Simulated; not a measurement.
# Phonon dispersion of BaZrS₃

BaZrS₃, orthorhombic, space group Pnma (No. 62), with a = 7.074 Å, b = 9.911 Å and c = 6.923 Å. The phonons were computed with PBEsol by linear response on a 2 × 1 × 2 mesh of wavevectors (a plane-wave cutoff of 420 eV and 6 × 6 × 6 k-points), at the computed lattice constants. The density of states beside it is slightly smoothed.

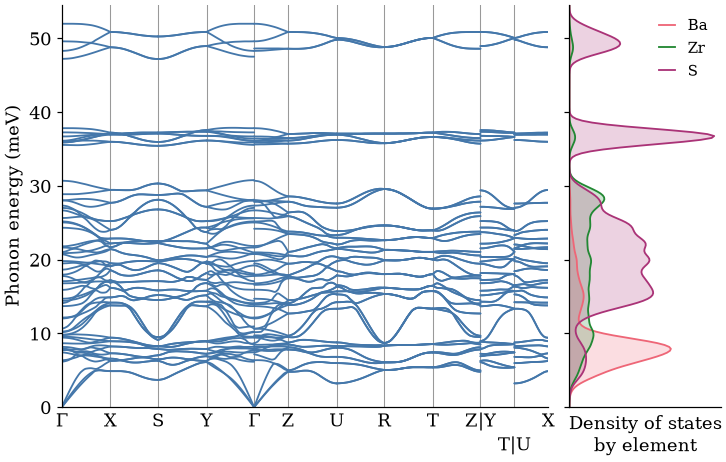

**What is the widest gap in the spectrum on these lines?** It runs from 37.9 to 47.2 meV, with 56 branches below it.

**What is the highest frequency on the path, in meV and in cm⁻¹?** 52.0 meV, which is 419 cm⁻¹.

**How many atoms does the primitive cell hold, judging by the number of branches?** 20: there are 60 branches, three for each atom.

Along one cell axis the force constants reach over a single cell, so the dispersion in that direction is only rough.

The run (DFPT phonons, PBEsol, BaZrS3, 20 atoms, k-mesh 6×6×6, cutoff 420 eV, q-mesh 2×1×2) took 66 s on 1 × NVIDIA GB200 (shared by up to 2 runs) with 16 threads of Arm Neoverse V2, shared host.
